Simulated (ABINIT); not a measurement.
# A GW chain in ABINIT: AlAs (F-43m), part 2 of 3

How does a plane-wave GW calculation on AlAs (F-43m) run from the first input to the gap?

ABINIT 10.8.3; PBE and many-body steps on it, plane waves. Known limits of the many-body steps: not at the basis limit; no spin-orbit coupling; coarse k mesh.

So far. Step 2 (Ground state): The gap is indirect, with the least direct gap 0.61 eV higher.

**3. Bands along the symmetry lines**

Level of this step: DFT, PBE, plane waves, norm-conserving pseudopotentials (ABINIT).

The cheap functional maps the bands first; the places of the edges decide which points the dearer methods must see.

Contents of run.abi:

```
acell 3*1.0 Angstrom
rprim 
  0.000000000000 2.830400000000 2.830400000000
  2.830400000000 0.000000000000 2.830400000000
  2.830400000000 2.830400000000 -0.000000000000
ntypat 2
znucl 13 33
natom 2
typat 1 2
xred 
  0.000000000000 0.000000000000 0.000000000000
  0.250000000000 0.250000000000 0.250000000000
pp_dirpath "pseudos"
pseudos "Al.upf, As.upf"
ecut 44
iscf -2
irdden 1
kptopt 0
nkpt 50
kpt 
  0.00000000 0.00000000 0.00000000
  -0.06250000 -0.06250000 0.00000000
  -0.12500000 -0.12500000 0.00000000
  -0.18750000 -0.18750000 0.00000000
  -0.25000000 -0.25000000 0.00000000
  -0.31250000 -0.31250000 0.00000000
  -0.37500000 -0.37500000 0.00000000
  -0.43750000 -0.43750000 0.00000000
  -0.50000000 -0.50000000 0.00000000
  -0.48437500 -0.48437500 0.03125000
  -0.46875000 -0.46875000 0.06250000
  -0.45312500 -0.45312500 0.09375000
  -0.43750000 -0.43750000 0.12500000
  -0.42187500 -0.42187500 0.15625000
  -0.40625000 -0.40625000 0.18750000
  -0.39062500 -0.39062500 0.21875000
  -0.37500000 -0.37500000 0.25000000
  -0.37500000 0.00000000 0.37500000
  -0.32812500 0.00000000 0.32812500
  -0.28125000 0.00000000 0.28125000
  -0.23437500 0.00000000 0.23437500
  -0.18750000 0.00000000 0.18750000
  -0.14062500 0.00000000 0.14062500
  -0.09375000 0.00000000 0.09375000
  -0.04687500 0.00000000 0.04687500
  0.00000000 0.00000000 0.00000000
  0.00000000 0.00000000 0.06250000
  0.00000000 0.00000000 0.12500000
  0.00000000 0.00000000 0.18750000
  0.00000000 0.00000000 0.25000000
  0.00000000 0.00000000 0.31250000
  0.00000000 0.00000000 0.37500000
  0.00000000 0.00000000 0.43750000
  -0.00000000 -0.00000000 0.50000000
  -0.06250000 -0.03125000 0.46875000
  -0.12500000 -0.06250000 0.43750000
  -0.18750000 -0.09375000 0.40625000
  -0.25000000 -0.12500000 0.37500000
  -0.31250000 -0.15625000 0.34375000
  -0.37500000 -0.18750000 0.31250000
  -0.43750000 -0.21875000 0.28125000
  -0.50000000 -0.25000000 0.25000000
  -0.50000000 -0.28125000 0.21875000
  -0.50000000 -0.31250000 0.18750000
  -0.50000000 -0.34375000 0.15625000
  -0.50000000 -0.37500000 0.12500000
  -0.50000000 -0.40625000 0.09375000
  -0.50000000 -0.43750000 0.06250000
  -0.50000000 -0.46875000 0.03125000
  -0.50000000 -0.50000000 0.00000000
istwfk *1
nband 20
nbdbuf 2
tolwfr 1e-08
nstep 40
prtwf 0
prtvol 0
indata_prefix "in"
outdata_prefix "out"
tmpdata_prefix "tmp"
```

Launch:

```console
> OMP_NUM_THREADS=1 mpirun -n 4 abinit run.abi > log
```

Numbers of over 12 decimals in the logs are rounded to 6 here.

The log of the run:

```text
.Version 10.8.3 of ABINIT. v10.8.2 released Aug 2026.

 Symmetries : space group F-4 3 m (#216); Bravais cF (face-center cubic)
[... echo of the input left out ...]
== DATASET  1 ==================================================================
-   mpi_nproc: 4, omp_nthreads: 1 (-1 if OMP is not activated)

--- !DatasetInfo
iteration_state: {dtset: 1, }
dimensions: {natom: 2, nkpt: 50, mband: 20, nsppol: 1, nspinor: 1, nspden: 1, mpw: 4314, }
cutoff_energies: {ecut:  44.0, pawecutdg:  -1.0, }
electrons: {nelect:   2.60000000E+01, charge:   0.00000000E+00, occopt:   1.00000000E+00, tsmear:   1.00000000E-02, }

 Real(R)+Recip(G) space primitive vectors, cartesian coordinates (Bohr,Bohr^-1):
 R(1)=  0.0000000  5.3486808  5.3486808  G(1)= -0.0934810  0.0934810  0.0934810
 R(2)=  5.3486808  0.0000000  5.3486808  G(2)=  0.0934810 -0.0934810  0.0934810
 R(3)=  5.3486808  5.3486808  0.0000000  G(3)=  0.0934810  0.0934810 -0.0934810
 Unit cell volume ucvol=  3.0603426E+02 bohr^3
 Angles (23,13,12)=  6.00000000E+01  6.00000000E+01  6.00000000E+01 degrees

 getcut: wavevector=  0.0000  0.0000  0.0000  ngfft=  48  48  48
         ecut(hartree)=     44.000   => boxcut(ratio)=   2.12514

--- Pseudopotential description ------------------------------------------------
- Al Generated using ONCVPSP code by D. R. Hamann
- 13.00000   3.00000  171031                  znucl, zion, pspdat
12 -101130 2 -1 1876                          pspcod,pspxc,lmax,lloc,mmax
     nproj     2     2     2
  pspatm : epsatm=    4.08140545
         --- l  ekb(1:nproj) -->
             0    5.126667    0.728291
             1    7.287548    0.832437
             2   -2.770497   -0.637722
 pspatm: atomic psp has been read  and splines computed

- As Generated using ONCVPSP code by D. R. Hamann
- 33.00000  23.00000  171031                  znucl, zion, pspdat
12 -101130 2 -1 1358                          pspcod,pspxc,lmax,lloc,mmax
     nproj     2     2     2
  pspatm : epsatm=   24.77333152
         --- l  ekb(1:nproj) -->
[...]
pspatm: atomic psp has been read  and splines computed

--------------------------------------------------------------------------------

================================================================================
 prteigrs : about to open file out_EIG
 Non-SCF case, kpt    1 (  0.00000  0.00000  0.00000), residuals and eigenvalues=
  5.27E-09  2.07E-09  7.38E-09  4.12E-09  1.56E-09  4.42E-09  2.39E-09  5.29E-09
  6.76E-09  7.86E-09  5.07E-09  6.61E-09  7.46E-09  5.62E-09  5.49E-09  1.85E-09
  8.67E-09  4.59E-09  5.27E-08  1.71E-07
 -6.6023E+00 -4.5201E+00 -4.5201E+00 -4.5201E+00 -1.1016E+00 -1.1016E+00
 -1.1016E+00 -1.1012E+00 -1.1012E+00 -2.7342E-01  1.6294E-01  1.6294E-01
  1.6294E-01  2.3806E-01  3.2071E-01  3.2071E-01  3.2071E-01  4.8937E-01
  4.9545E-01  4.9545E-01
 Non-SCF case, kpt    2 ( -0.06250 -0.06250  0.00000), residuals and eigenvalues=
[...]
4.9799E-01  5.0063E-01
 Non-SCF case, kpt    3 ( -0.12500 -0.12500  0.00000), residuals and eigenvalues=
[...]
4.44E-09  3.34E-09  8.18E-07  5.15E-06
[...]
5.0560E-01  5.2967E-01
[...]
Non-SCF case, kpt   49 ( -0.50000 -0.46875  0.03125), residuals and eigenvalues=
[...]
6.2461E-01  6.2488E-01
 Non-SCF case, kpt   50 ( -0.50000 -0.50000  0.00000), residuals and eigenvalues=
[...]
-1.1015E+00 -1.1012E+00 -1.1011E+00 -2.0124E-01 -3.6473E-02  8.3068E-02
  8.3068E-02  2.1570E-01  2.4749E-01  5.4237E-01  5.4237E-01  5.9532E-01
  6.2845E-01  6.2849E-01

--- !ResultsGS
iteration_state: {dtset: 1, }
comment   : Summary of ground state results
lattice_vectors:
- [  0.0000000,   5.3486808,   5.3486808, ]
- [  5.3486808,   0.0000000,   5.3486808, ]
- [  5.3486808,   5.3486808,  -0.0000000, ]
lattice_lengths: [   7.56418,    7.56418,    7.56418, ]
lattice_angles: [ 60.000,  60.000,  60.000, ] # degrees, (23, 13, 12)
lattice_volume:   3.0603426E+02
convergence: {deltae:  0.000E+00, res2:  0.000E+00, residm:  9.996E-09, diffor:  0.000E+00, }
etotal    :  -3.07602800E+02
entropy   :   0.00000000E+00
fermie    :   1.62937956E-01
cartesian_stress_tensor: null
pressure_GPa: null
xred      :
- [  0.0000E+00,   0.0000E+00,   0.0000E+00, Al]
- [  2.5000E-01,   2.5000E-01,   2.5000E-01, As]
cartesian_forces: null
force_length_stats: {min: null, max: null, mean: null, }

 Integrated electronic density in atomic spheres:
 ------------------------------------------------
 Atom  Sphere_radius  Integrated_density
[...]
================================================================================

 ----iterations are completed or convergence reached----

 Mean square residual over all n,k,spin=   49.327E-10; max=  99.956E-10
 reduced coordinates (array xred) for    2 atoms
       0.000000000000      0.000000000000      0.000000000000
       0.250000000000      0.250000000000      0.250000000000

 cartesian coordinates (angstrom) at end:
[...]
length scales=  1.889726125908  1.889726125908  1.889726125908 bohr
              =  1.000000000000  1.000000000000  1.000000000000 angstroms
 prteigrs : about to open file out_EIG
 Eigenvalues (hartree) for nkpt=  50  k points:
 kpt#   1, nband= 20, wtk=  1.00000, kpt=  0.0000  0.0000  0.0000 (reduced coord)
[...]
kpt#   2, nband= 20, wtk=  1.00000, kpt= -0.0625 -0.0625  0.0000 (reduced coord)
[...]
kpt#   3, nband= 20, wtk=  1.00000, kpt= -0.1250 -0.1250  0.0000 (reduced coord)
[...]
kpt#  49, nband= 20, wtk=  1.00000, kpt= -0.5000 -0.4687  0.0313 (reduced coord)
[...]
0.54137    0.58280    0.62461    0.62488
 kpt#  50, nband= 20, wtk=  1.00000, kpt= -0.5000 -0.5000  0.0000 (reduced coord)
  -6.60227   -4.52014   -4.52014   -4.52014   -1.10162   -1.10152   -1.10152   -1.10122
  -1.10114   -0.20124   -0.03647    0.08307    0.08307    0.21570    0.24749    0.54237
   0.54237    0.59532    0.62845    0.62849

== END DATASET(S) ==============================================================
================================================================================

 -outvars: echo values of variables after computation  --------
            nband          20
             nkpt          50
          spgroup         216
 [... the other variables as echoed above ...]

 Calculation completed.
```

Wall time 16 s (4 MPI ranks of Arm Neoverse V2, shared host); peak memory 0.33 GiB.

This step gave:

- gap: 1.436 eV
- k of the valence top: 0, 0, 0
- k of the conduction bottom: -0.5, -0.5, 0
- least direct gap: 2.044 eV

The gap is 1.436 eV, as in the run before at this level.

The electronic bands at the labelled points (eV, zero at the top of the highest filled band):

```
    point  band 10  band 11  band 12  band 13  band 14  band 15  band 16  band 17
        Γ   -11.87     0.00     0.00     0.00     2.04     4.29     4.29     4.29
        X    -9.91    -5.43    -2.17    -2.17     1.44     2.30    10.32    10.32
        U    -9.94    -5.17    -3.41    -1.80     2.24     4.98     8.18     8.33
jump to K    -9.94    -5.17    -3.41    -1.80     2.24     4.98     8.18     8.33
        Γ   -11.87     0.00     0.00     0.00     2.04     4.29     4.29     4.29
        L   -10.46    -5.57    -0.83    -0.83     2.14     4.69     4.69     7.76
        W    -9.88    -5.08    -3.18    -2.82     4.33     5.65     5.71     6.07
        X    -9.91    -5.43    -2.17    -2.17     1.44     2.30    10.32    10.32
```

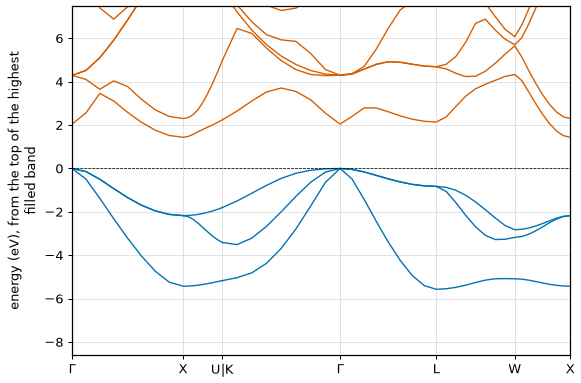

Electronic bands along the path; lines of filled and empty bands in two colours.

**4. Empty states on the mesh, 4×4×4 mesh, 94 bands**

The sums over transitions need many empty states on a uniform mesh; this step solves for them.

Contents of run.abi:

```
acell 3*1.0 Angstrom
rprim 
  0.000000000000 2.830400000000 2.830400000000
  2.830400000000 0.000000000000 2.830400000000
  2.830400000000 2.830400000000 -0.000000000000
ntypat 2
znucl 13 33
natom 2
typat 1 2
xred 
  0.000000000000 0.000000000000 0.000000000000
  0.250000000000 0.250000000000 0.250000000000
pp_dirpath "pseudos"
pseudos "Al.upf, As.upf"
ecut 44
ngkpt 4 4 4
nshiftk 1
shiftk 0 0 0
kptopt 1
chksymbreak 0
iscf -2
irdden 1
istwfk *1
nband 94
nbdbuf 8
tolwfr 1e-09
nstep 60
prtvol 0
indata_prefix "in"
outdata_prefix "out"
tmpdata_prefix "tmp"
```

The log of the run:

```text
.Version 10.8.3 of ABINIT. v10.8.2 released Aug 2026.

 Symmetries : space group F-4 3 m (#216); Bravais cF (face-center cubic)
[... echo of the input left out ...]
== DATASET  1 ==================================================================
-   mpi_nproc: 4, omp_nthreads: 1 (-1 if OMP is not activated)

--- !DatasetInfo
iteration_state: {dtset: 1, }
dimensions: {natom: 2, nkpt: 8, mband: 94, nsppol: 1, nspinor: 1, nspden: 1, mpw: 4314, }
cutoff_energies: {ecut:  44.0, pawecutdg:  -1.0, }
electrons: {nelect:   2.60000000E+01, charge:   0.00000000E+00, occopt:   1.00000000E+00, tsmear:   1.00000000E-02, }

 Real(R)+Recip(G) space primitive vectors, cartesian coordinates (Bohr,Bohr^-1):
 R(1)=  0.0000000  5.3486808  5.3486808  G(1)= -0.0934810  0.0934810  0.0934810
 R(2)=  5.3486808  0.0000000  5.3486808  G(2)=  0.0934810 -0.0934810  0.0934810
 R(3)=  5.3486808  5.3486808  0.0000000  G(3)=  0.0934810  0.0934810 -0.0934810
 Unit cell volume ucvol=  3.0603426E+02 bohr^3
 Angles (23,13,12)=  6.00000000E+01  6.00000000E+01  6.00000000E+01 degrees

 getcut: wavevector=  0.0000  0.0000  0.0000  ngfft=  48  48  48
         ecut(hartree)=     44.000   => boxcut(ratio)=   2.12514

--- Pseudopotential description ------------------------------------------------
- Al Generated using ONCVPSP code by D. R. Hamann
- 13.00000   3.00000  171031                  znucl, zion, pspdat
12 -101130 2 -1 1876                          pspcod,pspxc,lmax,lloc,mmax
     nproj     2     2     2
  pspatm : epsatm=    4.08140545
         --- l  ekb(1:nproj) -->
             0    5.126667    0.728291
             1    7.287548    0.832437
             2   -2.770497   -0.637722
 pspatm: atomic psp has been read  and splines computed

- As Generated using ONCVPSP code by D. R. Hamann
- 33.00000  23.00000  171031                  znucl, zion, pspdat
12 -101130 2 -1 1358                          pspcod,pspxc,lmax,lloc,mmax
     nproj     2     2     2
  pspatm : epsatm=   24.77333152
         --- l  ekb(1:nproj) -->
[...]
pspatm: atomic psp has been read  and splines computed

--------------------------------------------------------------------------------

================================================================================
 prteigrs : about to open file out_EIG
 Non-SCF case, kpt    1 (  0.00000  0.00000  0.00000), residuals and eigenvalues=
  4.04E-10  1.67E-10  2.40E-10  2.67E-10  3.45E-10  5.76E-10  9.66E-11  1.07E-10
  8.29E-11  1.30E-10  7.98E-10  2.35E-10  4.88E-10  2.09E-10  2.75E-10  1.69E-10
  5.44E-10  9.59E-10  2.25E-10  2.60E-10  2.90E-10  3.12E-11  1.63E-10  5.68E-10
[...]
1.90E-09  3.03E-09  2.84E-07  2.93E-06  1.32E-05  1.26E-05
 -6.6023E+00 -4.5201E+00 -4.5201E+00 -4.5201E+00 -1.1016E+00 -1.1016E+00
 -1.1016E+00 -1.1012E+00 -1.1012E+00 -2.7342E-01  1.6294E-01  1.6294E-01
[...]
2.9353E+00  3.0097E+00  3.0097E+00  3.0097E+00  3.0122E+00  3.0122E+00
  3.0684E+00  3.0684E+00  3.0684E+00  3.0746E+00
 prteigrs : prtvol=0 or 1, do not print more k-points.

--- !ResultsGS
iteration_state: {dtset: 1, }
comment   : Summary of ground state results
lattice_vectors:
- [  0.0000000,   5.3486808,   5.3486808, ]
- [  5.3486808,   0.0000000,   5.3486808, ]
- [  5.3486808,   5.3486808,  -0.0000000, ]
lattice_lengths: [   7.56418,    7.56418,    7.56418, ]
lattice_angles: [ 60.000,  60.000,  60.000, ] # degrees, (23, 13, 12)
lattice_volume:   3.0603426E+02
convergence: {deltae:  0.000E+00, res2:  0.000E+00, residm:  9.970E-10, diffor:  0.000E+00, }
etotal    :  -3.07602800E+02
entropy   :   0.00000000E+00
fermie    :   1.62937956E-01
cartesian_stress_tensor: null
pressure_GPa: null
xred      :
- [  0.0000E+00,   0.0000E+00,   0.0000E+00, Al]
- [  2.5000E-01,   2.5000E-01,   2.5000E-01, As]
cartesian_forces: null
force_length_stats: {min: null, max: null, mean: null, }

 Integrated electronic density in atomic spheres:
 ------------------------------------------------
 Atom  Sphere_radius  Integrated_density
[...]
================================================================================

 ----iterations are completed or convergence reached----

 Mean square residual over all n,k,spin=   43.220E-11; max=  99.698E-11
 reduced coordinates (array xred) for    2 atoms
       0.000000000000      0.000000000000      0.000000000000
       0.250000000000      0.250000000000      0.250000000000

 cartesian coordinates (angstrom) at end:
    1      0.000000     0.000000     0.000000
    2      1.415200     1.415200     1.415200
 length scales=  1.889726125908  1.889726125908  1.889726125908 bohr
              =  1.000000000000  1.000000000000  1.000000000000 angstroms
 prteigrs : about to open file out_EIG
 Eigenvalues (hartree) for nkpt=   8  k points:
 kpt#   1, nband= 94, wtk=  0.01563, kpt=  0.0000  0.0000  0.0000 (reduced coord)
[...]
2.53913    2.64093    2.64093    2.64093    2.64403    2.74987    2.74987    2.74987
   2.77954    2.77954    2.93533    2.93533    2.93533    3.00970    3.00970    3.00970
   3.01224    3.01224    3.06842    3.06842    3.06844    3.07461
 prteigrs : prtvol=0 or 1, do not print more k-points.

== END DATASET(S) ==============================================================
================================================================================

 -outvars: echo values of variables after computation  --------
            nband          94
             nkpt           8
          spgroup         216
 [... the other variables as echoed above ...]

 Calculation completed.
```

Run time: 18 s. Hardware: 4 MPI ranks; peak memory 0.33 GiB; 72 s of CPU time.

This step gave:

```
gap                                                           : 1.436 eV
k of the valence top                                          : 0, 0, 0
k of the conduction bottom                                    : 0.5, 0.5, 0
least direct gap                                              : 2.044 eV
k points computed                                             : 8
lowest point of the top converged band, above the valence top : 70.0661 eV
```

On this mesh the gap is 1.436 eV.

**5. Screening, 4×4×4 mesh, 86 bands, screening to 136.1 eV**

The RPA dielectric matrix is built and inverted for each q.

This step: RPA screening on PBE, plane waves, norm-conserving pseudopotentials.

run.abi: that of step 4 with these lines changed.

```diff
@@ -20,10 +20,11 @@
 chksymbreak 0
-iscf -2
-irdden 1
 istwfk *1
-nband 94
-nbdbuf 8
-tolwfr 1e-09
-nstep 60
-prtvol 0
+occopt 1
+irdwfk 1
+optdriver 3
+nband 86
+ecuteps 5
+inclvkb 2
+awtr 1
+symchi 1
 indata_prefix "in"
```

The log of the run:

```text
.Version 10.8.3 of ABINIT. v10.8.2 released Aug 2026.

 Symmetries : space group F-4 3 m (#216); Bravais cF (face-center cubic)
[... echo of the input left out ...]
== DATASET  1 ==================================================================
-   mpi_nproc: 4, omp_nthreads: 1 (-1 if OMP is not activated)

--- !DatasetInfo
iteration_state: {dtset: 1, }
dimensions: {natom: 2, nkpt: 8, mband: 86, nsppol: 1, nspinor: 1, nspden: 1, mpw: 4314, }
cutoff_energies: {ecut:  44.0, pawecutdg:  -1.0, }
electrons: {nelect:   2.60000000E+01, charge:   0.00000000E+00, occopt:   1.00000000E+00, tsmear:   1.00000000E-02, }

 SCREENING: Calculation of the susceptibility and dielectric matrices

 Based on a program developped by R.W. Godby, V. Olevano, G. Onida, and L. Reining.
 Incorporated in ABINIT by V. Olevano, G.-M. Rignanese, and M. Torrent.
.Using double precision arithmetic ; gwpc =  8

[... cell and pseudopotentials left out ...]
--------------------------------------------------------------------------------

 ==== K-mesh for the wavefunctions ====
 Number of points in the irreducible wedge :     8
[... list of points left out ...]
 Together with 24 symmetry operations and time-reversal symmetry
 yields    64 points in the full Brillouin Zone.

 ==== Q-mesh for the screening function ====
 Number of points in the irreducible wedge :     8
[... list of points left out ...]
 Together with 24 symmetry operations and time-reversal symmetry
 yields    64 points in the full Brillouin Zone.

 setmesh: FFT mesh size selected  =    30x   30x   30
          total number of points  =        27000

 vcoul_init : cutoff-mode = AUXILIARY_FUNCTION
 q-points for optical limit:   1
     1)      0.000010    0.000020    0.000030

- screening: taking advantage of time-reversal symmetry
- Maximum band index for partially occupied states nbvw = 13
- Remaining bands to be divided among processors   nbcw = 73
- Number of bands treated by each node ~18

 Number of electrons calculated from density =   26.0000; Expected =   26.0000
 average of density, n =  0.084958
 r_s =    1.4111
 omega_plasma =   28.1162 [eV]

 calculating chi0 at frequencies [eV] :
  1    0.000000E+00    0.000000E+00
  2    0.000000E+00    2.811624E+01

--------------------------------------------------------------------------------
  q-point number  1        q = ( 0.000000, 0.000000, 0.000000) [r.l.u.]
--------------------------------------------------------------------------------
[... chi0 elements left out ...]
 For q-point:  0.000010 0.000020 0.000030
  dielectric constant =  14.2065
  dielectric constant without local fields =  15.9518

  Average fulfillment of the sum rule on Im[epsilon] for q-point    1 :     37.56  [%]
[... wings left out ...]
  q-point number  2        q = ( 0.250000, 0.000000, 0.000000) [r.l.u.]
--------------------------------------------------------------------------------
[... chi0 elements left out ...]
  Average fulfillment of the sum rule on Im[epsilon] for q-point    2 :     42.43  [%]

 [... 6 further q-points ...]
```

Wall time 19 s (4 MPI ranks); peak memory 0.82 GiB; 75 s of CPU time.

Numbers from this step:

```
ε∞ with local fields, on this mesh, along the program's q direction : 14.21
the same without local fields                                       : 15.95
plasma frequency                                                    : 28.12 eV
plane waves in the screening matrix                                 : 169
```

Local fields lower ε∞ by 11 %. On a Γ-centred mesh this coarse the value itself is usually too large, while a short band sum pulls it down.

(Part 2 of 3 ends here.)

[Paths, hosts, dates, memory and timing lines, banners, echoed tables and standing remarks are left out of the program output.]

[Logs are printed without paths, hosts, clocks, repeated set-up lines and the standing remarks that a program may print on its own settings, such as how far it seeks lower states.]

[Runs of the session that timed out or met a known fault of the program may be left out.]

[Hosts, paths, dates, database ids (printed as entryN), source tags and the programs' standing remarks are cut or masked in the printed files.]

[G0W0 gaps are taken among the corrected bands and points alone; a level outside them can change the order at an edge.]

[Where the unnamed code stands beside ABINIT at settings called matched, ABINIT's density can come from a denser mesh and the files from another edition; pairs whose starting gaps differed by over 0.03 eV were left out, so agreement reads better than it is.]
